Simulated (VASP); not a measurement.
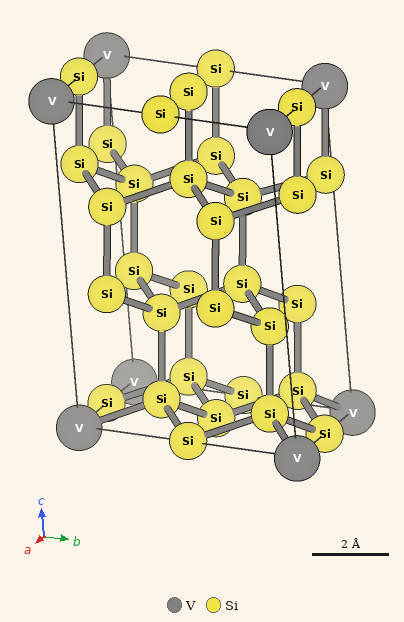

*The structure as given in the input (ball-and-stick view of the reduced cell, seen slightly off an axis). An atom can appear more than once, as a periodic image.*

Single-point calculation of VSi23 (part 1 of 3)

The run: single-point calculation of VSi23 (defect cell, 24 atoms in the cell). Method and program: Kohn-Sham DFT of a periodic cell, PBEsol, DFT+U, VASP PAW PBE potentials, recommended, spin-polarised (VASP 6.6.1).

The structure derives from an entry of the Crystallography Open Database.

**INCAR**
```
SYSTEM = VSi23
PREC = Accurate
ENCUT = 350
EDIFF = 1E-5
ISMEAR = 0
SIGMA = 0.03
LREAL = Auto
LASPH = .True.
NELM = 120
ALGO = Normal
ISIF = 2
LWAVE = .False.
LCHARG = .False.
ISPIN = 2
MAGMOM = 0.01 0 0 0 0 0 0 0 0 0 0 0 0 0 0 0 0 0 0 0 0 0 0 0
LORBIT = 11
LMAXMIX = 4
LDAU = .True.
LDAUTYPE = 2
LDAUL = 2 -1
LDAUU = 3 0
LDAUJ = 0 0
LDAUPRINT = 1
GGA = PS
NBANDS = 74
NELECT = 106.0
ISYM = 0
KPAR = 4
```

**KPOINTS**
```
Automatic mesh
0
Gamma
  2 3 3
  0 0 0
```

**POSCAR**
```
VSi23                                   
1.0
    0.0000000000      8.1555000000      8.1555000000
    5.4370000000      0.0000000000      5.4370000000
    5.4370000000      5.4370000000      0.0000000000
  V               Si            
     1    23
Direct
     0.9955521107615730    0.0036802084180523    0.0013244791230674
     0.0009854556232728    0.9992324513417979    0.5013414373771919
     0.0017355439060701    0.4996635759968958    0.9988693006738586
     0.0008712247689652    0.5016206744482516    0.4975402358686706
     0.3320096434321759    0.0014607266197066    0.0020714909458238
     0.3358575677290291    0.0011747991273727    0.4960540539719616
     0.3365788943605314    0.4960331821917343    0.9993596452571860
     0.3333611872276344    0.5009498704843488    0.4995277791774784
     0.6708603288718700    0.9977941572049714    0.9980959334873500
     0.6640898389541472    0.0011220715268192    0.5052745489444963
     0.6650353222002725    0.5032343062951256    0.0008337998591450
     0.6675764486451453    0.5009777424501511    0.4995913283932807
     0.0842435230795338    0.1246148777439793    0.1264467386452025
     0.0868607024568235    0.1253354661024502    0.6214990545140041
     0.0876402146867184    0.6239001310390480    0.1211766706664940
     0.0835786072537619    0.6251055570447239    0.6246922864829285
     0.4223604988701177    0.1209896343924167    0.1210044437596690
     0.4144884324180989    0.1259798576198420    0.6284168302780816
     0.4153730340439398    0.6278644377910422    0.1245095228163916
     0.4172857951021473    0.6257427140885222    0.6242286583887373
     0.7419324230799128    0.1296424306322325    0.1317382220568001
     0.7516959079800906    0.1259339819233521    0.6242098008872025
     0.7523056250014776    0.6237471769526719    0.1245281794741645
     0.7504396695466837    0.6259179685645008    0.6254965589507976
```

Run on 4 threads of Intel Xeon (Emerald Rapids), 360 GiB of memory available, shared host.

Launch command:
```bash
cat potpaw_PBE.64/V_sv/POTCAR potpaw_PBE.64/Si/POTCAR > POTCAR
mpirun -np 4 vasp_std > vasp.out
```

**OSZICAR**
```
N       E                     dE             d eps       ncg     rms          rms(c)
DAV:   1     0.269301150652E+03    0.26930E+03   -0.33344E+04  3280   0.888E+02
DAV:   2    -0.111911052246E+03   -0.38121E+03   -0.36197E+03  3560   0.181E+02
DAV:   3    -0.135073102809E+03   -0.23162E+02   -0.22711E+02  3752   0.417E+01
DAV:   4    -0.135624038346E+03   -0.55094E+00   -0.54692E+00  3800   0.722E+00
DAV:   5    -0.135637186207E+03   -0.13148E-01   -0.13127E-01  3704   0.109E+00    0.243E+01
DAV:   6    -0.150127941066E+03   -0.14491E+02   -0.12606E+02  4008   0.285E+01    0.478E+01
DAV:   7    -0.130133851264E+03    0.19994E+02   -0.12301E+02  4098   0.567E+01    0.135E+01
DAV:   8    -0.129549844284E+03    0.58401E+00   -0.83321E+00  3392   0.766E+00    0.264E+00
DAV:   9    -0.129423804042E+03    0.12604E+00   -0.55263E-01  3558   0.234E+00    0.130E+00
DAV:  10    -0.129441632264E+03   -0.17828E-01   -0.23969E-01  3712   0.105E+00    0.140E+00
DAV:  11    -0.129496041551E+03   -0.54409E-01   -0.81144E-02  3568   0.445E-01    0.252E+00
DAV:  12    -0.129416382465E+03    0.79659E-01   -0.21158E-01  3840   0.707E-01    0.100E+00
DAV:  13    -0.129424435492E+03   -0.80530E-02   -0.68188E-02  3608   0.347E-01    0.790E-01
DAV:  14    -0.129437605102E+03   -0.13170E-01   -0.60049E-02  3568   0.242E-01    0.959E-01
DAV:  15    -0.129425018177E+03    0.12587E-01   -0.61952E-02  3672   0.332E-01    0.667E-01
DAV:  16    -0.129426869792E+03   -0.18516E-02   -0.39408E-02  3672   0.302E-01    0.474E-01
DAV:  17    -0.129430080181E+03   -0.32104E-02   -0.13928E-02  3656   0.173E-01    0.449E-01
DAV:  18    -0.129428251354E+03    0.18288E-02   -0.37978E-03  3696   0.119E-01    0.472E-01
DAV:  19    -0.129429455924E+03   -0.12046E-02   -0.17561E-03  3560   0.571E-02    0.466E-01
DAV:  20    -0.129428777865E+03    0.67806E-03   -0.31945E-03  3616   0.673E-02    0.483E-01
DAV:  21    -0.129427858891E+03    0.91897E-03   -0.76971E-04  3560   0.483E-02    0.481E-01
DAV:  22    -0.129417087070E+03    0.10772E-01   -0.21729E-01  3640   0.585E-01    0.558E-01
DAV:  23    -0.129421141768E+03   -0.40547E-02   -0.90082E-02  3720   0.501E-01    0.290E-01
DAV:  24    -0.129419181601E+03    0.19602E-02   -0.88318E-02  3672   0.366E-01    0.264E-01
DAV:  25    -0.129419964600E+03   -0.78300E-03   -0.20008E-03  3512   0.126E-01    0.174E-01
DAV:  26    -0.129420603451E+03   -0.63885E-03   -0.68466E-03  3648   0.115E-01    0.138E-01
DAV:  27    -0.129421619483E+03   -0.10160E-02   -0.48306E-03  3784   0.987E-02    0.135E-01
DAV:  28    -0.129422779946E+03   -0.11605E-02   -0.54266E-03  3608   0.102E-01    0.133E-01
DAV:  29    -0.129424104685E+03   -0.13247E-02   -0.10536E-02  3520   0.137E-01    0.137E-01
DAV:  30    -0.129423621767E+03    0.48292E-03   -0.10479E-03  3576   0.842E-02    0.138E-01
DAV:  31    -0.129425403103E+03   -0.17813E-02   -0.14113E-02  3688   0.192E-01    0.142E-01
DAV:  32    -0.129427799518E+03   -0.23964E-02   -0.71014E-02  3592   0.405E-01    0.262E-01
DAV:  33    -0.129428993602E+03   -0.11941E-02   -0.19136E-03  3496   0.147E-01    0.220E-01
DAV:  34    -0.129429679438E+03   -0.68584E-03   -0.25073E-03  3608   0.756E-02    0.262E-01
DAV:  35    -0.129429812192E+03   -0.13275E-03   -0.27021E-04  3376   0.349E-02    0.267E-01
DAV:  36    -0.129429532272E+03    0.27992E-03   -0.15324E-03  3616   0.687E-02    0.265E-01
DAV:  37    -0.129428299917E+03    0.12324E-02   -0.10222E-02  3616   0.150E-01    0.992E-02
DAV:  38    -0.129428595557E+03   -0.29564E-03   -0.28136E-03  3624   0.859E-02    0.114E-01
DAV:  39    -0.129428729781E+03   -0.13422E-03   -0.16555E-03  3600   0.644E-02    0.806E-02
DAV:  40    -0.129428762183E+03   -0.32402E-04   -0.28490E-03  3536   0.774E-02    0.642E-02
DAV:  41    -0.129428805484E+03   -0.43301E-04   -0.10043E-03  3752   0.486E-02    0.453E-02
DAV:  42    -0.129428819442E+03   -0.13958E-04   -0.20944E-04  3080   0.268E-02    0.347E-02
DAV:  43    -0.129428824259E+03   -0.48170E-05   -0.16890E-04  3024   0.218E-02    0.251E-02
DAV:  44    -0.129428824187E+03    0.71979E-07   -0.27369E-04  3136   0.296E-02    0.211E-02
DAV:  45    -0.129428822831E+03    0.13568E-05   -0.23263E-04  2954   0.217E-02    0.176E-02
DAV:  46    -0.129428831478E+03   -0.86474E-05   -0.54592E-05  2428   0.113E-02
   1 F= -.12942883E+03 E0= -.12942754E+03  d E =-.258523E-02  mag=     0.0218
```

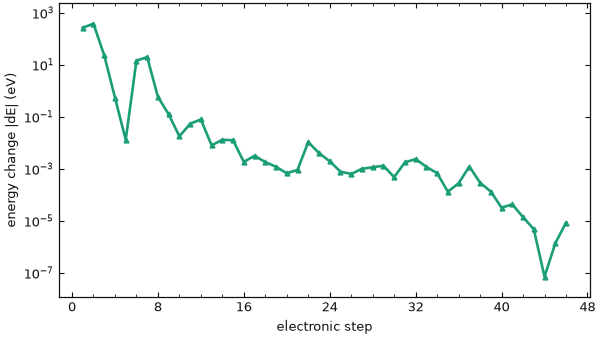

*Convergence of the self-consistent field: energy change |dE| against the electronic step.*

It takes 46 electronic steps. The density is held fixed in the first few steps, and dE rises again when its update begins.

**Parts of OUTCAR**
```
SYSTEM = VSi23
   PREC = Accurate
   ENCUT = 350
   EDIFF = 1E-5
   ISMEAR = 0
   LREAL = Auto
   LASPH = .True.
   NELM = 120
   ISIF = 2
   ISPIN = 2
   LORBIT = 11
   GGA = PS
   NELECT = 106.0
   ISYM = 0

 ion  position               nearest neighbor table
   1  0.996  0.004  0.001-  13 2.38  15 2.39  14 2.39  21 2.39
   2  0.001  0.999  0.501-  22 2.35  16 2.35  13 2.35  14 2.35
   3  0.002  0.500  0.999-  23 2.35  16 2.35  13 2.35  15 2.36
   4  0.001  0.502  0.498-  16 2.35  24 2.36  14 2.36  15 2.36
   5  0.332  0.001  0.002-  13 2.33  19 2.35  18 2.35  17 2.35
   6  0.336  0.001  0.496-  14 2.34  17 2.35  18 2.36  20 2.36
   7  0.337  0.496  0.999-  15 2.34  17 2.35  20 2.36  19 2.36
   8  0.333  0.501  0.500-  16 2.35  18 2.35  19 2.35  20 2.36
   9  0.671  0.998  0.998-  21 2.34  17 2.34  22 2.35  23 2.35
  10  0.664  0.001  0.505-  21 2.35  18 2.35  22 2.36  24 2.36
  11  0.665  0.503  0.001-  21 2.35  19 2.35  23 2.36  24 2.36
  12  0.668  0.501  0.500-  22 2.35  23 2.35  24 2.36  20 2.36
  13  0.084  0.125  0.126-   5 2.33   2 2.35   3 2.35   1 2.38
  14  0.087  0.125  0.621-   6 2.34   2 2.35   4 2.36   1 2.39
  15  0.088  0.624  0.121-   7 2.34   3 2.36   4 2.36   1 2.39
  16  0.084  0.625  0.625-   2 2.35   3 2.35   8 2.35   4 2.35
  17  0.422  0.121  0.121-   9 2.34   5 2.35   7 2.35   6 2.35
  18  0.414  0.126  0.628-   5 2.35  10 2.35   8 2.35   6 2.36
  19  0.415  0.628  0.125-   5 2.35  11 2.35   8 2.35   7 2.36
  20  0.417  0.626  0.624-   7 2.36   8 2.36  12 2.36   6 2.36
  21  0.742  0.130  0.132-   9 2.34  10 2.35  11 2.35   1 2.39
  22  0.752  0.126  0.624-   9 2.35   2 2.35  12 2.35  10 2.36
  23  0.752  0.624  0.125-   9 2.35   3 2.35  12 2.35  11 2.36
  24  0.750  0.626  0.625-  12 2.36  10 2.36  11 2.36   4 2.36

IMPORTANT INFORMATION: All symmetrisations will be switched off!
NOSYMM: (Re-)initialisation of all symmetry stuff for point group C_1.

----------------------------------------------------------------------------------------

                                     Primitive cell

  volume of cell :     482.1690

  direct lattice vectors                    reciprocal lattice vectors
     0.000000000  8.155500000  8.155500000    -0.061308320  0.061308320  0.061308320
     5.437000000  0.000000000  5.437000000     0.091962479 -0.091962479  0.091962479
     5.437000000  5.437000000  0.000000000     0.091962479  0.091962479 -0.091962479

  length of vectors
    11.533618708  7.689079139  7.689079139     0.106189124  0.159283687  0.159283687

  position of ions in fractional coordinates (direct lattice)
     0.995552111  0.003680208  0.001324479
     0.000985456  0.999232451  0.501341437
     0.001735544  0.499663576  0.998869301
     0.000871225  0.501620674  0.497540236
     0.332009643  0.001460727  0.002071491
     0.335857568  0.001174799  0.496054054
     0.336578894  0.496033182  0.999359645
     0.333361187  0.500949870  0.499527779
     0.670860329  0.997794157  0.998095933
     0.664089839  0.001122072  0.505274549
     0.665035322  0.503234306  0.000833800
     0.667576449  0.500977742  0.499591328
     0.084243523  0.124614878  0.126446739
     0.086860702  0.125335466  0.621499055
     0.087640215  0.623900131  0.121176671
     0.083578607  0.625105557  0.624692286
     0.422360499  0.120989634  0.121004444
     0.414488432  0.125979858  0.628416830
     0.415373034  0.627864438  0.124509523
     0.417285795  0.625742714  0.624228658
     0.741932423  0.129642431  0.131738222
     0.751695908  0.125933982  0.624209801
     0.752305625  0.623747177  0.124528179
     0.750439670  0.625917969  0.625496559

  ion indices of the primitive-cell ions
   primitive index   ion index
                 1           1
                 2           2
                 3           3
                 4           4
                 5           5
                 6           6
                 7           7
                 8           8
                 9           9
                10          10
                11          11
                12          12
                13          13
                14          14
                15          15
                16          16
                17          17
                18          18
                19          19
                20          20
                21          21
                22          22
                23          23
                24          24

----------------------------------------------------------------------------------------

 KPOINTS: Automatic mesh

Automatic generation of k-mesh.
 Grid dimensions read from file:
 generate k-points for:    2    3    3

 Generating k-lattice:

  Cartesian coordinates                     Fractional coordinates (reciprocal lattice)
    -0.030654160  0.030654160  0.030654160     0.500000000  0.000000000  0.000000000
     0.030654160 -0.030654160  0.030654160     0.000000000  0.333333333  0.000000000
     0.030654160  0.030654160 -0.030654160     0.000000000  0.000000000  0.333333333

  Length of vectors
     0.053094562  0.053094562  0.053094562

  Shift w.r.t. Gamma in fractional coordinates (k-lattice)
     0.000000000  0.000000000  0.000000000

 WARNING: IBZKPT: internal override: KBLOWUP is changed to .FALSE.
      ... skipping the blow-up phase ...

 Subroutine IBZKPT returns following result:
 ===========================================

 Found     10 irreducible k-points:

 Following reciprocal coordinates:
            Coordinates               Weight
  0.000000  0.000000  0.000000      1.000000
  0.500000  0.000000  0.000000      1.000000
  0.000000  0.333333  0.000000      2.000000
  0.500000  0.333333  0.000000      2.000000
  0.000000  0.000000  0.333333      2.000000
  0.500000  0.000000  0.333333      2.000000
  0.000000  0.333333  0.333333      2.000000
  0.500000  0.333333  0.333333      2.000000
  0.000000 -0.333333  0.333333      2.000000
  0.500000 -0.333333  0.333333      2.000000
   k-points           NKPTS =     10   k-points in BZ     NKDIM =     10   number of bands    NBANDS=     74
   number of dos      NEDOS =    301   number of ions     NIONS =     24
   total plane-waves  NPLWV = 161280
   dimension x,y,z NGX =    70 NGY =   48 NGZ =   48
   dimension x,y,z NGXF=   140 NGYF=   96 NGZF=   96
   ions per type =               1  23
   NGX,Y,Z   is equivalent  to a cutoff of  10.09, 10.38, 10.38 a.u.
   NGXF,Y,Z  is equivalent  to a cutoff of  20.18, 20.76, 20.76 a.u.
 SYSTEM =  VSi23
   PREC   = accura    normal or accurate (medium, high low for compatibility)
   ISTART =      0    job   : 0-new  1-cont  2-samecut
   ICHARG =      2    charge: 1-file 2-atom 10-const
   ISPIN  =      2    spin polarized calculation?
   LNONCOLLINEAR =      F non collinear calculations
   LSORBIT =      F    spin-orbit coupling
   LASPH  =      T    aspherical Exc in radial PAW
   ENCUT  =  350.0 eV  25.72 Ry    5.07 a.u.  17.59 11.73 11.73*2*pi/ulx,y,z
   NELM   =    120;   NELMIN=  2; NELMDL= -5     # of ELM steps
   EDIFF  = 0.1E-04   stopping-criterion for ELM
   LREAL  =      T    real-space projection
   EDIFFG = 0.1E-03   stopping-criterion for IOM
   NSW    =      0    number of steps for IOM
   IBRION =     -1    ionic relax: 0-MD 1-quasi-New 2-CG
   NFREE  =      0    steps in history (QN), initial steepest desc. (CG)
   ISIF   =      2    stress and relaxation
   ISYM   =      0    0-nonsym 1-usesym 2-fastsym
   POTIM  = 0.5000    time-step for ionic-motion
   TEBEG  =    0.0;   TEEND  =   0.0 temperature during run
   PSTRESS=    0.0 pullay stress
   NELECT =     106.0000    total number of electrons
   NUPDOWN=      -1.0000    fix difference up-down
   EMIN   =  10.00;   EMAX   =-10.00  energy-range for DOS
   EFERMI =   0.00;   METHOD = LEGACY
   ISMEAR =     0;   SIGMA  =   0.03  broadening in eV -4-tet -1-fermi 0-gaus
   EFERMI_NEDOS =   21; number of points for ismear=-14 and -15
   IALGO  =     38    algorithm
   IMIX   =      4    mixing-type and parameters
     AMIX     =   0.40;   BMIX     =  1.00
     AMIX_MAG =   1.60;   BMIX_MAG =  1.00
  volume/ion in A,a.u.               =      20.09       135.58
  Fermi-wavevector in a.u.,A,eV,Ry     =   0.988046  1.867136 13.282474  0.976234
  Thomas-Fermi vector in A             =   2.119544
   LORBIT       =     11    0 simple, 1 ext, 2 COOP (PROOUT), +10 PAW based schemes
 LDA+U is selected, type is set to LDAUTYPE =  2
   angular momentum for each species LDAUL =     2   -1
   U (eV)           for each species LDAUU =   3.0  0.0
   J (eV)           for each species LDAUJ =   0.0  0.0
   GGA     = PS    functional components
   LHFCALC =     F    Hartree Fock is set to
   AEXX    =    0.0000 exact exchange contribution
   IVDW    =     0    specifies the selected vdW correction
   LEPSILON=     F    determine dielectric tensor
   LRPA    =     F    only Hartree local field effects (RPA)
 spin polarized calculation
 Gauss-broadening in eV      SIGMA  =   0.03
  energy-cutoff  :      350.00
  volume of cell :      482.17
 maximum number of plane-waves:      7219
   NGX = 35   NGY = 23   NGZ = 23

 number of electron     106.0000004 magnetization      -0.0002015

atom =   1  type =  1  l = 2

 onsite density matrix

spin component  1

  0.3584  0.0150 -0.0111 -0.0129 -0.0849
  0.0150  0.3619  0.0599  0.0167 -0.0705
 -0.0111  0.0599  0.2408  0.0701 -0.0053
 -0.0129  0.0167  0.0701  0.3609 -0.0252
 -0.0849 -0.0705 -0.0053 -0.0252  0.2460

spin component  2

  0.3694  0.0210  0.0604 -0.0141  0.0830
  0.0210  0.3332 -0.0373  0.0243  0.0302
  0.0604 -0.0373  0.2471 -0.0972  0.0281
 -0.0141  0.0243 -0.0972  0.3594 -0.0175
  0.0830  0.0302  0.0281 -0.0175  0.2032

 occupancies and eigenvectors

  o =  0.1650  v =  0.0000  0.0000  0.0000  0.0000  0.0000  0.3109  0.1624  0.1604 -0.0004 -0.9226      0.0000  0.0000  0.0000  0.0000  0.0000  0.0000  0.0000  0.0000  0.0000  0.0000
  o =  0.1707  v =  0.2833  0.3640 -0.4646  0.2530  0.7123  0.0000  0.0000  0.0000  0.0000  0.0000      0.0000  0.0000  0.0000  0.0000  0.0000  0.0000  0.0000  0.0000  0.0000  0.0000
  o =  0.1752  v =  0.0000  0.0000  0.0000  0.0000  0.0000  0.2848 -0.1591 -0.8473 -0.4116 -0.0792      0.0000  0.0000  0.0000  0.0000  0.0000  0.0000  0.0000  0.0000  0.0000  0.0000
  o =  0.2057  v = -0.3198  0.0768 -0.7693  0.2318 -0.4962  0.0000  0.0000  0.0000  0.0000  0.0000      0.0000  0.0000  0.0000  0.0000  0.0000  0.0000  0.0000  0.0000  0.0000  0.0000
  o =  0.3084  v =  0.0000  0.0000  0.0000  0.0000  0.0000  0.3722 -0.7739  0.0224  0.5119 -0.0071      0.0000  0.0000  0.0000  0.0000  0.0000  0.0000  0.0000  0.0000  0.0000  0.0000
  o =  0.3322  v =  0.4447 -0.6643 -0.0279  0.5964 -0.0675  0.0000  0.0000  0.0000  0.0000  0.0000      0.0000  0.0000  0.0000  0.0000  0.0000  0.0000  0.0000  0.0000  0.0000  0.0000
  o =  0.3985  v =  0.0000  0.0000  0.0000  0.0000  0.0000  0.5688  0.5852 -0.1778  0.4826  0.2636      0.0000  0.0000  0.0000  0.0000  0.0000  0.0000  0.0000  0.0000  0.0000  0.0000
  o =  0.4036  v =  0.6856 -0.0485 -0.3182 -0.6073 -0.2397  0.0000  0.0000  0.0000  0.0000  0.0000      0.0000  0.0000  0.0000  0.0000  0.0000  0.0000  0.0000  0.0000  0.0000  0.0000
  o =  0.4558  v = -0.3868 -0.6465 -0.3004 -0.3972  0.4294  0.0000  0.0000  0.0000  0.0000  0.0000      0.0000  0.0000  0.0000  0.0000  0.0000  0.0000  0.0000  0.0000  0.0000  0.0000
  o =  0.4651  v =  0.0000  0.0000  0.0000  0.0000  0.0000 -0.6001  0.0834 -0.4736  0.5793 -0.2701      0.0000  0.0000  0.0000  0.0000  0.0000  0.0000  0.0000  0.0000  0.0000  0.0000

 number of electron     106.0000004 magnetization       0.0215161
```

The PBEsol+U single point behind this (24 atoms in its input) needed 9.5 min of wall time on 4 MPI ranks of Intel Xeon Platinum 8559C (Emerald Rapids). The machine was shared with other jobs.
